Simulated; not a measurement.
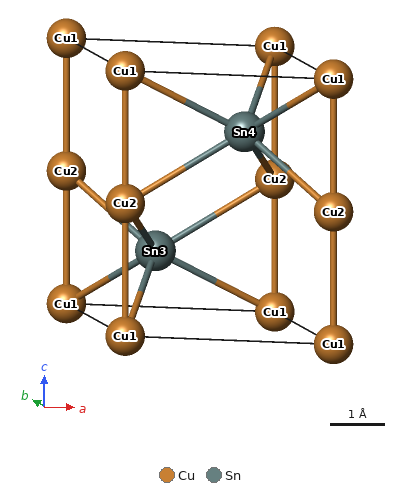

The structure as given in the input (ball-and-stick view of the cell of the calculation, seen slightly off an axis; atoms are numbered from 1 in the order of the input). Near neighbours in the crystal (not all of them lie inside the picture): Cu has 2 Cu at 2.52 Å and 6 Sn at 2.65 Å; Sn has 6 Cu at 2.65 Å.

# Single-point calculation of CuSn

The run: single-point calculation of CuSn (P6₃/mmc, 4 atoms in the cell). Method and program: DFT, PBEsol, plane waves, PAW, no spin polarisation.

The structure derives from an entry of the Crystallography Open Database. Figures and captions count atoms from 1; the log counts them from 0 in places.

**The input**
```yaml
crystal:
  lattice:
    - [4.0375826212, 0.0, 0.0]
    - [-2.0187913106, 3.4966491199, 0.0]
    - [0.0, 0.0, 5.0499560139]
  atoms:
    - { symbol: Cu, position: [0.0, 0.0, 0.0] }
    - { symbol: Cu, position: [0.0, 0.0, 0.5] }
    - { symbol: Sn, position: [0.3333333333, 0.6666666667, 0.25] }
    - { symbol: Sn, position: [0.6666666667, 0.3333333333, 0.75] }
basis:
  ecutwfc: "18.4 Ry"
kpoints:
  mp_grid: { grid: [12, 12, 10] }
hamiltonian:
  xc: pbesol
scf:
  occupations: { method: gaussian, width: 0.1 }
  mixing: { preconditioner: kerker }
output:
  forces: true
  eigenvalues: true
  stress: true
```

Run on 1 thread of Intel Xeon (Sapphire Rapids), 32 GiB of memory available, shared host.

Run as:
```bash
dft run input.yaml --threads 1 --pin off --max-ram 2560MiB --backend cpu --events-out ev --progress --plain --runs-dir out
```

**Output**
```
Warning: basis.ecutwfc = 250.34475346308957 eV is below the records' recommended 420 eV, and the density's cutoff is lower with it unless basis.ecutrho_ratio is high enough to keep the records' density cutoff: compare with a run at a higher cutoff
Engine: dft, x86_64-unknown-linux-gnu
Pseudopotentials: kind: paw
Pseudopotential: Cu, paw, valence charge 19, recommended cutoff 420 eV (normal), Cu.paw
Pseudopotential: Sn, paw, valence charge 14, recommended cutoff 420 eV (normal), Sn.paw
Functional definition: PBEsol
  exchange = pbesol_x
  correlation = pbesol_c
Crystal: 4 atoms, lattice volume = 71.295 Å³
Basis set: ecut = 250.34475346308957 eV, 637 PW (Γ), exchange–correlation on 48×48×54 points (8 copies of the dense FFT grid, shifted against one another)
Bands: 40, of which v1, the nominal top of the filled ones, is band 33 counted from 1 (32 counted from 0)
Symmetry: 24 space group operations
Space group: P63/mmc (ITA 194), of the structure as read, at distance tolerance 4.1e-5 Å
k-points: 114 of 1440
Non-local potential: Cu, projectors of the file, l = 0: 3, l = 1: 2, l = 2: 3, l = 3: 1
Non-local potential: Sn, projectors of the file, l = 0: 2, l = 1: 2, l = 2: 2, l = 3: 2
PAW form: soft (Blöchl's): semilocal exchange-correlation on the pseudo side does not see the compensation charge
PAW frozen core: Cu, regenerated for the run's functional, and the local potential with it (the file was generated under x = pbe(κ = 0.804, μ = 0.2195149727645171), c = pbe(β = 0.06672455060314922))
PAW frozen core: Sn, regenerated for the run's functional, and the local potential with it (the file was generated under x = pbe(κ = 0.804, μ = 0.2195149727645171), c = pbe(β = 0.06672455060314922))
PAW one-centre angular grid: Cu, 590 points (default); XC on 64 Gauss nodes
PAW one-centre angular grid: Sn, 590 points (default); XC on 64 Gauss nodes
Initial density: superposition of atomic densities (neutral atoms: chi_scale 0, normalization atom), corrected by the library's trained network
Initial wavefunctions: pseudopotential atomic-orbital guess
Functional: x = pbesol(κ = 0.804, μ = 0.12345679012345678), c = pbesol(β = 0.046)
SCF iter   1: F=—  HF=-25071.916028 eV  |F-HF|=—  |Δ(HF+E_count)|=         —  Δρ=4.00e-2  dr2=4.89e-1  ethr=1.77e-3  ⟨swp⟩=6.4  Hψ=17529  notcnv=0  defer=29
SCF iter   2: F=—  HF=-25071.666048 eV  |F-HF|=—  |Δ(HF+E_count)|=   2.50e-1  Δρ=8.07e-2  dr2=2.96e0  ethr=7.41e-4  ⟨swp⟩=2.0  Hψ=9797  notcnv=0  defer=239
SCF iter   3: F=—  HF=-25071.337159 eV  |F-HF|=—  |Δ(HF+E_count)|=   3.29e-1  Δρ=2.43e-2  dr2=3.47e-1  ethr=7.41e-4  ⟨swp⟩=2.0  Hψ=9508  notcnv=0  defer=241
SCF iter   4: F=—  HF=-25071.227228 eV  |F-HF|=—  |Δ(HF+E_count)|=   1.10e-1  Δρ=1.11e-2  dr2=3.65e-2  ethr=5.26e-4  ⟨swp⟩=2.0  Hψ=6197  notcnv=0  defer=237
SCF iter   5: F=—  HF=-25071.232686 eV  |F-HF|=—  |Δ(HF+E_count)|=   5.46e-3  Δρ=8.00e-4  dr2=3.43e-4  ethr=5.53e-5  ⟨swp⟩=2.0  Hψ=6233  notcnv=0  defer=236
SCF iter   6: F=—  HF=-25071.232776 eV  |F-HF|=—  |Δ(HF+E_count)|=   9.00e-5  Δρ=8.28e-4  dr2=4.70e-4  ethr=5.20e-7  ⟨swp⟩=2.0  Hψ=8074  notcnv=0  defer=236
SCF iter   7: F=—  HF=-25071.232683 eV  |F-HF|=—  |Δ(HF+E_count)|=   9.27e-5  Δρ=9.94e-5  dr2=9.76e-6  ethr=5.20e-7  ⟨swp⟩=2.0  Hψ=5469  notcnv=0  defer=236
SCF iter   8: F=—  HF=-25071.232681 eV  |F-HF|=—  |Δ(HF+E_count)|=   2.40e-6  Δρ=1.94e-5  dr2=2.90e-7  ethr=1.48e-8  ⟨swp⟩=2.0  Hψ=5713  notcnv=0  defer=236
SCF iter   9: F=-25071.232681 eV  HF=-25071.232681 eV  |F-HF|=2.67e-8  |Δ(HF+E_count)|=   1.82e-8  Δρ=8.33e-6  dr2=4.16e-8  ethr=1.52e-10  ⟨swp⟩=8.5  Hψ=18634  notcnv=0
SCF 1 converged in 9 iterations: F = -25071.232681 eV  dr2 = 4.16e-8
  greatest PAW one-centre occupation: 1.003 electrons in one spin orbital (limit 2), on the Cu atom at site 1 (counted from 0), in its partial waves of l = 1
```

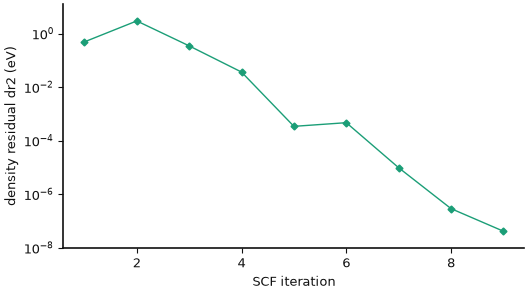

Convergence of the self-consistent field: density residual dr2 against the SCF iteration. The residual comes down, with one marked jump up, by a factor of about 6, at step 2.

```
SCF converged after 9 iterations
Free energy (F): -25071.232681 eV
Harris-Foulkes:  -25071.232681 eV  (|F-HF|=2.67e-8)
Internal energy: -25071.225072 eV  (E = F + TS)
E sigma→0 (E₀):  -25071.228876 eV
Entropy (-TS):   -0.007609 eV (-1.902 meV/atom)
Fermi energy:    13.938688 eV
--- Per-component energies (eV) ---
  E_band       = -949.772728
  E_kinetic    = 994.196231
  E_local      = -11469.418945  (includes V_loc(G=0)·N_el)
  E_nonlocal   = 802.957445
  E_hartree    = 5462.001572
  E_xc         = -937.935755
  E_vxc        = -426.453801  (∫ρ·V_xc dr)
  E_paw        = -11462.746117  (= ΣΔE_a)
  E_vpaw       = -1775.046445  (= ΣTr[D̂ρ^β])
  E_aug_tail   = -0.029866  (compensation charges beyond the density's cutoff)
  E_ewald      = -8461.231721
  E_core_change = 0.982084  (= ΣΔE_core)
  E_smearing   = -0.007609  (= −TS)
  E_closure    = 0.000000  (closes the sum)
  Σ components = -25071.232681   (vs F -25071.232681, Δ=0.00e0)
--- Forces (eV/Å), atoms counted from 1 ---
  atom   1  Cu     0.00000000    -0.00000000     0.00000000
  atom   2  Cu     0.00000000     0.00000000     0.00000000
  atom   3  Sn     0.00000000     0.00000000     0.00000000
  atom   4  Sn     0.00000000    -0.00000000     0.00000000
  max |Σ_I F_I| component: 1.05e-30 eV/Å
--- Stress (GPa, compression-positive) ---
        4.026945       0.000000       0.000000
       -0.000000       4.026945       0.000000
        0.000000       0.000000       0.357386
  P = ⅓ Tr σ = 2.8038 GPa (28.038 kbar)
--- Band table (eV; the first three rows and the last of 114) ---
  k-point 0: bands = ["-99.8122", "-99.7327", "-57.3132", "-57.3029", "-57.3029", "-57.2416", "-57.2416", "-57.2112", "-7.7349", "-7.7349", "-7.6682", "-7.6440", "-7.6440", "-7.6385", "-7.6196", "-7.6196", "-7.5589", "-7.5589", "2.4980", "7.9185", "8.4475", "9.1846", "9.2354", "9.2354", "9.7690", "9.7690", "10.1002", "10.1002", "10.7092", "10.7092", "12.1687", "15.3221", "15.3221", "16.4644", "16.4644", "17.7178", "18.5300", "20.0350", "21.4537", "21.4537"]
  k-point 1: bands = ["-99.7977", "-99.7486", "-57.3040", "-57.2909", "-57.2909", "-57.2624", "-57.2624", "-57.2071", "-7.7320", "-7.7320", "-7.6655", "-7.6477", "-7.6477", "-7.6226", "-7.6221", "-7.6221", "-7.5710", "-7.5710", "2.5587", "7.1924", "9.1040", "9.2554", "9.2554", "9.2634", "9.7843", "9.7843", "10.1039", "10.1039", "10.6141", "10.6141", "12.2913", "15.3931", "15.3931", "16.4755", "16.4755", "17.7902", "18.5444", "19.7802", "21.1941", "21.1941"]
  k-point 2: bands = ["-99.8131", "-99.7502", "-57.3147", "-57.3010", "-57.3010", "-57.2562", "-57.2562", "-57.2298", "-7.7244", "-7.7244", "-7.6758", "-7.6609", "-7.6609", "-7.6326", "-7.6175", "-7.6175", "-7.5854", "-7.5854", "2.7440", "6.2733", "9.3091", "9.3091", "9.3141", "9.7134", "9.8204", "9.8204", "10.0392", "10.0392", "10.5247", "10.5247", "12.7152", "15.5871", "15.5871", "16.5199", "16.5199", "18.0040", "18.5166", "19.1945", "20.6590", "20.6590"]
  k-point 113: bands = ["-99.7988", "-99.7988", "-57.3016", "-57.3016", "-57.3012", "-57.3012", "-57.2569", "-57.2569", "-7.7040", "-7.7040", "-7.6840", "-7.6840", "-7.6314", "-7.6314", "-7.6313", "-7.6313", "-7.5904", "-7.5904", "6.3482", "6.3482", "8.8448", "8.8448", "9.2664", "9.2664", "9.8478", "9.8478", "10.1195", "10.1195", "10.1755", "10.1755", "10.8185", "10.8185", "11.2255", "11.2255", "19.6576", "19.6576", "22.3270", "22.3270", "22.4080", "22.4080"]
```

**Summary**

| quantity | value |
| --- | --- |
| outcome | converged |
| space group (tolerance 0.01 Å) | P6₃/mmc (194) |
| electrons treated | 66 |
| free energy | −25071.2327 eV |
| Fermi energy | 13.939 eV |
| gap on the k-point mesh | none (metallic) |
| pressure | 2.80 GPa |
| largest force (length of the vector) | under 0.001 eV/Å |
| wall time | 5.9 s |
| peak memory | 0.46 GiB |

Settings chosen away from the usual ones: scf.mixing.preconditioner set to kerker; basis.ecutwfc set to 18.4 Ry (from 420). These settings are looser than, or depart from, a standard set-up, so the numbers are not reference values for this system. Warnings of the run: the cutoff is below the recommended one.
